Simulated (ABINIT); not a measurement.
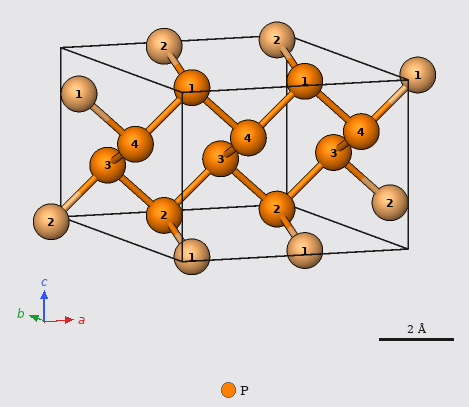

The structure (ball-and-stick view of the 2 × 1 repeat of the cell, with the vacuum cut short, seen slightly off an axis; neighbours outside the cell are drawn fainter; atoms are numbered from 1 in the order of the input). An atom can appear more than once, as a periodic image. Near neighbours in the periodic cell (some may lie outside the picture): P has 3 P at 2.20 to 2.24 Å.

# Effective mass calculation, with input and output: P (part 1 of 2)

P (4 atoms in the cell), computed with Kohn-Sham DFT of a periodic cell, PBEsol, unnamed-code PAW PBE default generated set, frozen core, no spin polarisation (ABINIT 10.8.3).

The structure derives from a Materials Project entry.

## Input file
```
ndtset 3

pp_dirpath "./"
pseudos "P.GGA_PBE-dft.xml"

acell 6.2053460586 65.8702420887 8.753371488
rprim
     1.0000000000     0.0000000000     0.0000000000
     0.0000000000     1.0000000000     0.0000000000
     0.0000000000     0.0000000000     1.0000000000
ntypat 1
znucl 15
natom 4
typat 1 1 1 1
chkprim 0
chksymtnons 0
tolsym 1.0e-6
xred
            1/2   0.9702614300   0.9078492800
            1/2   0.0297385700   0.0921507200
            0.0   0.0297385700   0.4078492800
            0.0   0.9702614300   0.5921507200

ecut 12.0
pawecutdg 24.0
pawxcdev 0
pawovlp -1

ixc -116133

occopt 1

nstep 80
diemac 6.0

iomode 3
prteig 0
prtebands 0

kptopt1 1
ngkpt1 6 1 4
nshiftk1 1
shiftk1 0.0 0.0 0.0
nband1 10
tolvrs1 1.0e-11
prtden1 1
prtwf1 0

kptopt2 0
nkpt2 1
kpt2
  0.0 0.0 0.0
istwfk2 1*1
nband2 16
getden2 1
kptopt3 0
nkpt3 1
kpt3
  0.0 0.0 0.0
istwfk3 1*1
nband3 16
getden3 1

iscf2 -2
nbdbuf2 2
tolwfr2 1.0e-20
nstep2 200

iscf3 -3
getwfk3 2
rfelfd3 2
rfdir3 1 1 1
nqpt3 1
qpt3 0.0 0.0 0.0
tolwfr3 1.0e-20
nbdbuf3 2
nstep3 200
efmas3 1
efmas_bands3 10 11
efmas_calc_dirs3 1
efmas_n_dirs3 5
efmas_dirs3
  1 0 0
  0 1 0
  0 0 1
  1 1 0
  1 1 1
efmas_ntheta3 60
prtwf3 0
prtden3 0
prtpot3 0
```

Hardware: 1 thread of Arm Neoverse V2, 24 GiB of memory available, shared host.

Launched with:
```bash
abinit run.abi > log 2>&1
```

## Log
```
.Version 10.8.3 of ABINIT
 DATASET    1 : space group Pm n a (# 53); Bravais oP (primitive ortho.)
================================================================================
 Values of the parameters that define the memory need for DATASET  1.
     intxc =       0    ionmov =       0      iscf =      17    lmnmax =      18
     lnmax =       6     mgfft =     216  mpssoang =       3    mqgrid =   14527
     natom =       4  nloc_mem =       2    nspden =       1   nspinor =       1
    nsppol =       1      nsym =       8    n1xccc =       1    ntypat =       1
    occopt =       1   xclevel =       2
       mpw =        7130          nfft =      129600          nkpt =          12
 PAW method is used; the additional fine FFT grid is defined by:
   mgfftf=       300    nfftf =    360000
================================================================================
================================================================================

 DATASET    2 : space group Pm n a (# 53); Bravais oP (primitive ortho.)
================================================================================
 Values of the parameters that define the memory need for DATASET  2.
     intxc =       0    ionmov =       0      iscf =      -2    lmnmax =      18
     lnmax =       6     mgfft =     216  mpssoang =       3    mqgrid =   14527
     natom =       4  nloc_mem =       2    nspden =       1   nspinor =       1
    nsppol =       1      nsym =       8    n1xccc =       1    ntypat =       1
    occopt =       1   xclevel =       2
       mpw =        7091          nfft =      129600          nkpt =           1
 PAW method is used; the additional fine FFT grid is defined by:
   mgfftf=       300    nfftf =    360000
================================================================================
================================================================================

 DATASET    3 : space group Pm n a (# 53); Bravais oP (primitive ortho.)
================================================================================
 Values of the parameters that define the memory need for DATASET  3 (RF).
     intxc =       0      iscf =      -3    lmnmax =      18     lnmax =       6
     mgfft =     216  mpssoang =       3    mqgrid =   10272     natom =       4
  nloc_mem =       2    nspden =       1   nspinor =       1    nsppol =       1
      nsym =       8    n1xccc =       1    ntypat =       1    occopt =       1
   xclevel =       2
      nfft =      129600          nkpt =           1
================================================================================
================================================================================

--------------------------------------------------------------------------------
------------- Echo of variables that govern the present computation ------------
--------------------------------------------------------------------------------
 -outvars: echo values of preprocessed input variables --------
            acell      6.2053460586E+00  6.5870242089E+01  8.7533714880E+00 Bohr
              amu      3.09737620E+01
          chkprim           0
      chksymtnons           0
           diemac      6.00000000E+00
             ecut      1.20000000E+01 Hartree
           getden1          0
           getden2          1
           getden3          1
           getwfk1          0
           getwfk2          0
           getwfk3          2
             iscf1         17
             iscf2         -2
             iscf3         -3
              ixc     -116133
           jdtset        1    2    3
           kptopt1          1
           kptopt2          0
           kptopt3          0
         kptrlatt        6    0    0      0    1    0      0    0    4
          kptrlen1     3.50134860E+01
          kptrlen2     3.00000000E+01
          kptrlen3     3.00000000E+01
            natom           4
            nband1         10
            nband2         16
            nband3         16
           nbdbuf1          0
           nbdbuf2          2
           nbdbuf3          2
           ndtset           3
            ngfft          20     216      30
          ngfftdg          30     300      40
             nkpt1         12
             nkpt2          1
             nkpt3          1
             nqpt1          0
             nqpt2          0
             nqpt3          1
            nstep1         80
            nstep2        200
            nstep3        200
             nsym           8
           ntypat           1
        optdriver1          0
        optdriver2          0
        optdriver3          1
        pawecutdg      2.40000000E+01 Hartree
          pawovlp     -1.0000000000E+00
         pawxcdev           0
           prtden1          1
           prtden2          1
           prtden3          0
        prtebands           0
           prteig           0
            prtwf1          0
            prtwf2          1
            prtwf3          0
           rfelfd1          0
           rfelfd2          0
           rfelfd3          2
           shiftk1     0.00000000E+00  0.00000000E+00  0.00000000E+00
           shiftk2     5.00000000E-01  5.00000000E-01  5.00000000E-01
           shiftk3     5.00000000E-01  5.00000000E-01  5.00000000E-01
          spgroup          53
           tolsym      1.00000000E-06
           tolvrs1     1.00000000E-11
           tolvrs2     0.00000000E+00
           tolvrs3     0.00000000E+00
           tolwfr1     0.00000000E+00
           tolwfr2     1.00000000E-20
           tolwfr3     1.00000000E-20
            typat      1  1  1  1
           useylm           1
           xangst      1.6418638589E+00  3.3820432711E+01  4.2052347660E+00
                       1.6418638589E+00  1.0365982554E+00  4.2684994084E-01
                       0.0000000000E+00  1.0365982554E+00  1.8891924126E+00
                       0.0000000000E+00  3.3820432711E+01  2.7428922943E+00
            xcart      3.1026730293E+00  6.3911355283E+01  7.9467420030E+00
                       3.1026730293E+00  1.9588868053E+00  8.0662948505E-01
                       0.0000000000E+00  1.9588868053E+00  3.5700562590E+00
                       0.0000000000E+00  6.3911355283E+01  5.1833152290E+00
             xred      5.0000000000E-01  9.7026143000E-01  9.0784928000E-01
                       5.0000000000E-01  2.9738570000E-02  9.2150720000E-02
                       0.0000000000E+00  2.9738570000E-02  4.0784928000E-01
                       0.0000000000E+00  9.7026143000E-01  5.9215072000E-01
            znucl       15.00000

================================================================================

 chkinp: Checking input parameters for consistency, jdtset=   1.

 chkinp: Checking input parameters for consistency, jdtset=   2.

 chkinp: Checking input parameters for consistency, jdtset=   3.

================================================================================
== DATASET  1 ==================================================================

--- !DatasetInfo
iteration_state: {dtset: 1, }
dimensions: {natom: 4, nkpt: 12, mband: 10, nsppol: 1, nspinor: 1, nspden: 1, mpw: 7130, }
cutoff_energies: {ecut:  12.0, pawecutdg:  24.0, }
electrons: {nelect:   2.00000000E+01, charge:   0.00000000E+00, occopt:   1.00000000E+00, tsmear:   1.00000000E-02, }
meta: {optdriver: 0, ionmov: 0, optcell: 0, iscf: 17, paral_kgb: 0, }
...

 Real(R)+Recip(G) space primitive vectors, cartesian coordinates (Bohr,Bohr^-1):
 R(1)=  6.2053461  0.0000000  0.0000000  G(1)=  0.1611514  0.0000000  0.0000000
 R(2)=  0.0000000 65.8702421  0.0000000  G(2)=  0.0000000  0.0151814  0.0000000
 R(3)=  0.0000000  0.0000000  8.7533715  G(3)=  0.0000000  0.0000000  0.1142417
 Unit cell volume ucvol=  3.5779200E+03 bohr^3
 Angles (23,13,12)=  9.00000000E+01  9.00000000E+01  9.00000000E+01 degrees

 Coarse grid specifications (used for wave-functions):

 getcut: wavevector=  0.0000  0.0000  0.0000  ngfft=  20 216  30
         ecut(hartree)=     12.000   => boxcut(ratio)=   2.06685

 Fine grid specifications (used for densities):

 getcut: wavevector=  0.0000  0.0000  0.0000  ngfft=  30 300  40
         ecut(hartree)=     24.000   => boxcut(ratio)=   2.06520

--- Pseudopotential description ------------------------------------------------
- pspini: atom type   1  psp file is ./P.GGA_PBE-dft.xml
 Pseudopotential format is: paw10
 basis_size (lnmax)=  6 (lmn_size= 18), orbitals=   0   0   1   1   2   2
 Spheres core radius: rc_sph= 2.62860904
 Shapefunction is NUMERIC type: directly read from atomic data file
 Radius for shape functions =  2.62860904
 Compensation charge density is not taken into account in XC energy/potential

   6.85550561E+02                                ecore*ucvol(ha*bohr**3)
--------------------------------------------------------------------------------

================================================================================

--- !BeginCycle
iteration_state: {dtset: 1, }
solver: {iscf: 17, nstep: 80, nline: 4, wfoptalg: 10, }
tolerances: {tolvrs: 1.00E-11, }
...

     iter   Etot(hartree)      deltaE(h)  residm     nres2
 ETOT  1  -26.565363048523    -2.657E+01 2.902E-02 1.771E+00
 ETOT  2  -26.616041608138    -5.068E-02 4.141E-05 2.429E-01
 ETOT  3  -26.614926900649     1.115E-03 2.377E-05 2.884E-03
 ETOT  4  -26.614952261561    -2.536E-05 1.532E-06 6.062E-04
 ETOT  5  -26.614933932940     1.833E-05 4.456E-07 9.474E-05
 ETOT  6  -26.614927208394     6.725E-06 6.824E-08 5.301E-05
 ETOT  7  -26.614919430164     7.778E-06 3.624E-08 1.388E-05
 ETOT  8  -26.614923086111    -3.656E-06 5.947E-09 3.381E-06
 ETOT  9  -26.614929337829    -6.252E-06 1.725E-09 1.082E-06
 ETOT 10  -26.614934695799    -5.358E-06 3.699E-10 3.159E-07
 ETOT 11  -26.614937157192    -2.461E-06 1.432E-10 8.670E-08
 ETOT 12  -26.614938056628    -8.994E-07 2.557E-11 2.571E-08
 ETOT 13  -26.614938345151    -2.885E-07 8.994E-12 8.839E-09
 ETOT 14  -26.614938494594    -1.494E-07 1.996E-12 2.038E-09
 ETOT 15  -26.614938528969    -3.438E-08 5.662E-13 7.353E-10
 ETOT 16  -26.614938545130    -1.616E-08 1.626E-13 1.536E-10
 ETOT 17  -26.614938547901    -2.771E-09 4.124E-14 7.080E-11
 ETOT 18  -26.614938549623    -1.722E-09 9.399E-15 1.899E-11
 ETOT 19  -26.614938550100    -4.775E-10 3.302E-15 5.275E-12

 At SCF step   19       nres2   =  5.28E-12 < tolvrs=  1.00E-11 =>converged.

 Cartesian components of stress tensor (hartree/bohr^3)
  sigma(1 1)=  7.56542684E-06  sigma(3 2)=  0.00000000E+00
  sigma(2 2)=  3.93955386E-06  sigma(3 1)=  0.00000000E+00
  sigma(3 3)=  5.77061655E-06  sigma(2 1)=  0.00000000E+00

--- !ResultsGS
iteration_state: {dtset: 1, }
comment   : Summary of ground state results
lattice_vectors:
- [  6.2053461,   0.0000000,   0.0000000, ]
- [  0.0000000,  65.8702421,   0.0000000, ]
- [  0.0000000,   0.0000000,   8.7533715, ]
lattice_lengths: [   6.20535,   65.87024,    8.75337, ]
lattice_angles: [ 90.000,  90.000,  90.000, ] # degrees, (23, 13, 12)
lattice_volume:   3.5779200E+03
convergence: {deltae: -4.775E-10, res2:  5.275E-12, residm:  3.302E-15, diffor: null, }
etotal    :  -2.66149386E+01
entropy   :   0.00000000E+00
fermie    :  -1.31021379E-01
cartesian_stress_tensor: # hartree/bohr^3
- [  7.56542684E-06,   0.00000000E+00,   0.00000000E+00, ]
- [  0.00000000E+00,   3.93955386E-06,   0.00000000E+00, ]
- [  0.00000000E+00,   0.00000000E+00,   5.77061655E-06, ]
pressure_GPa:  -1.6942E-01
xred      :
- [  5.0000E-01,   9.7026E-01,   9.0785E-01,  P]
- [  5.0000E-01,   2.9739E-02,   9.2151E-02,  P]
- [  0.0000E+00,   2.9739E-02,   4.0785E-01,  P]
- [  0.0000E+00,   9.7026E-01,   5.9215E-01,  P]
cartesian_forces: # hartree/bohr
- [ -0.00000000E+00,  -8.33709720E-04,   5.62768017E-03, ]
- [ -0.00000000E+00,   8.33709720E-04,  -5.62768017E-03, ]
- [ -0.00000000E+00,   8.33709720E-04,   5.62768017E-03, ]
- [ -0.00000000E+00,  -8.33709720E-04,  -5.62768017E-03, ]
force_length_stats: {min:   5.68909975E-03, max:   5.68909975E-03, mean:   5.68909975E-03, }
...

 Integrated electronic density in atomic spheres:
 ------------------------------------------------
 Atom  Sphere_radius  Integrated_density
    1        2.62861          4.75443321
    2        2.62861          4.75443321
    3        2.62861          4.75443321
    4        2.62861          4.75443321

================================================================================

 ----iterations are completed or convergence reached----

 Mean square residual over all n,k,spin=   10.343E-17; max=  33.024E-16
 reduced coordinates (array xred) for    4 atoms
       0.500000000000      0.970261430000      0.907849280000
       0.500000000000      0.029738570000      0.092150720000
       0.000000000000      0.029738570000      0.407849280000
       0.000000000000      0.970261430000      0.592150720000
 rms dE/dt=  4.2593E-02; max dE/dt=  5.4917E-02; dE/dt below (all hartree)
    1       0.000000000000      0.054916661121     -0.049261175126
    2       0.000000000000     -0.054916661121      0.049261175126
    3       0.000000000000     -0.054916661121     -0.049261175126
    4       0.000000000000      0.054916661121      0.049261175126

 cartesian coordinates (angstrom) at end:
    1      1.64186385887508    33.82043271097110     4.20523476603568
    2      1.64186385887508     1.03659825538515     0.42684994083954
    3      0.00000000000000     1.03659825538515     1.88919241259807
    4      0.00000000000000    33.82043271097110     2.74289229427715

 cartesian forces (hartree/bohr) at end:
    1     -0.00000000000000    -0.00083370972050     0.00562768016794
    2     -0.00000000000000     0.00083370972050    -0.00562768016794
    3     -0.00000000000000     0.00083370972050     0.00562768016794
    4     -0.00000000000000    -0.00083370972050    -0.00562768016794
 frms,max,avg= 3.2846033E-03 5.6276802E-03   0.000E+00  0.000E+00  0.000E+00 h/b

 cartesian forces (eV/Angstrom) at end:
    1     -0.00000000000000    -0.04287107753212     0.28938694952730
    2     -0.00000000000000     0.04287107753212    -0.28938694952730
    3     -0.00000000000000     0.04287107753212     0.28938694952730
    4     -0.00000000000000    -0.04287107753212    -0.28938694952730
 frms,max,avg= 1.6890109E-01 2.8938695E-01   0.000E+00  0.000E+00  0.000E+00 e/A
 length scales=  6.205346058600 65.870242088700  8.753371488000 bohr
              =  3.283727717750 34.857030966356  4.632084706875 angstroms
 Fermi (or HOMO) energy (hartree) =  -0.13102   Average Vxc (hartree)=  -0.06805
 Eigenvalues (hartree) for nkpt=  12  k points:
 kpt#   1, nband= 10, wtk=  0.04167, kpt=  0.0000  0.0000  0.0000 (reduced coord)
  -0.68904   -0.59729   -0.47260   -0.34534   -0.30160   -0.30135   -0.25957   -0.20085
  -0.19239   -0.13102
 prteigrs : prtvol=0 or 1, do not print more k-points.

--- !EnergyTerms
iteration_state     : {dtset: 1, }
comment             : Components of total free energy in Hartree
kinetic             :  1.02707327863704E+01
hartree             :  1.96686278588436E+02
xc                  : -8.91968061603515E+00
Ewald energy        :  1.75335394054807E+02
psp_core            :  1.91605894092353E-01
local_psp           : -4.05865973076403E+02
PAW spherical_terms :  5.68670439919057E+00
total_energy        : -2.66149379695418E+01
total_energy_eV     : -7.24229357002027E+02
...
```

The ABINIT run behind this (4 atoms in its input) took 2.6 min (wall time) on one thread of Arm Neoverse V2. The machine was shared with other jobs.
